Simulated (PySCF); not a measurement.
# BrCl: from the state search to spectroscopic constants

Aim: find the lowest electronic state of BrCl, scan its bond at several levels of theory, and get bond length, wavenumber and dissociation energy from each curve.

Method: Br x2c-TZVPPall, Cl x2c-TZVPPall, spin-free X2C with a Gaussian nucleus; program: PySCF 2.14.0.

### Step 1. Input

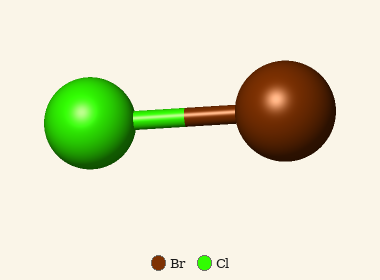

The two atoms at the starting distance (bromine brown, chlorine green).

A driver script around PySCF takes these settings:

| Item | Value |
| --- | --- |
| atoms | Br, Cl |
| charge | 0 |
| basis | Br x2c-TZVPPall, Cl x2c-TZVPPall |
| Hamiltonian | spin-free X2C with a Gaussian nucleus |
| basis functions | 90 |
| electrons treated | 52 |
| masses in u | 78.9183, 34.9689 |
| levels | PBE0, PBE, r²SCAN, B97-3, B3LYP, M06-L, PBEsol, ωB97X, HF, MP2, SCS-MP2, CCSD, CCSD(T) |
| grid | 80 radial by 434 angular points |
| occupations | held fixed by the projection of orbital angular momentum |
| dissociation limit | Br + Cl, each in its ground configuration |
| starting distance in angstrom | 2.085 |
| values of 2S to try | 0, 2 |

On the command line:

```console
$ OMP_NUM_THREADS=1 python dia.py task.json out
```

After this run come: The PBE0 curve of the state that the search chose; Other states along the same grid; PBE (GGA); r²SCAN (meta-GGA); B97-3 (global hybrid GGA); B3LYP (global hybrid GGA); M06-L; PBEsol; ωB97X (range-separated hybrid); RHF (mean field); Correlated methods on the Hartree–Fock reference.

What does the calculation give? Wanted: for each run, Re; ωe; De; μ.

**Answer**, as computed:

Lowest PBE0 solution found, without spin–orbit coupling: ¹Σ⁺ (singlet), closed shell. State 2 has its PBE0 minimum 1.73 eV higher. The other levels ran on the lowest alone.

```tsv
level	Re (Å)	ωe (cm⁻¹)	De (eV)	μ (D)
RHF	2.127	485	0.72	-0.57
RHF-MP2	2.131	464	2.35	n/a
RHF-SCS-MP2	2.144	452	2.21	n/a
RHF-CCSD	2.145	450	2.01	n/a
RHF-CCSD(T)	2.154	437	2.18	n/a
PBE	2.161	429	2.66	-0.51
PBEsol	2.142	444	2.98	-0.48
r²SCAN	2.147	442	2.44	-0.50
M06-L	2.138	444	2.46	-0.70
B3LYP	2.166	430	2.26	-0.53
PBE0	2.133	459	2.41	-0.51
B97-3	2.146	452	2.36	-0.54
ωB97X	2.126	474	2.28	-0.58
measured	2.136065	444.276	n/a	n/a
```

De is counted to Br + Cl in their ground configurations. A positive dipole means Br(−)Cl(+).

Measured values: Huber and Herzberg, Constants of Diatomic Molecules, 1979.

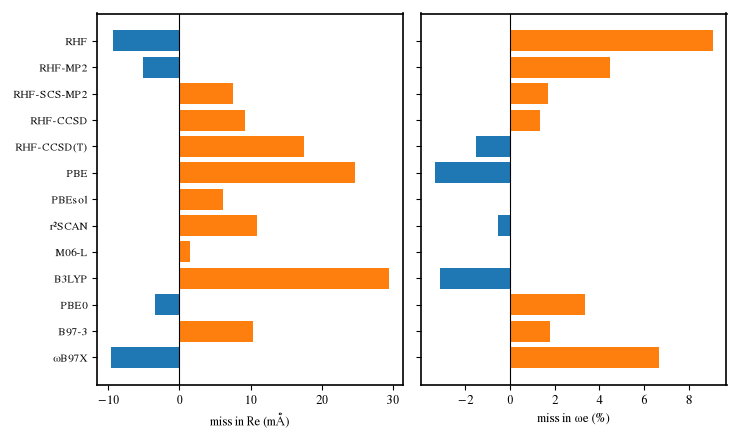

How far each level lies from the measured constants.

**Reading.** Against the measured constants, the bond length is nearest at M06-L (+2 mÅ) and farthest at B3LYP (+29 mÅ); the wavenumber is nearest at PBEsol and M06-L (0.0 %) and farthest at RHF (+9.1 %). Hartree–Fock makes the bond too short and too stiff against this reference, as it mostly does. PBE has the long and soft bond that GGAs tend to give. Of the levels with a De here, RHF gives the least (0.72 eV) and PBEsol the most (2.98 eV).

Correlated steps freeze 14 core orbitals.

**Sources of the measured values.**

From Huber and Herzberg, Constants of Diatomic Molecules, 1979, for the gas: bond length Re 2.13606 Å; harmonic wavenumber ωe 444.276 cm⁻¹.
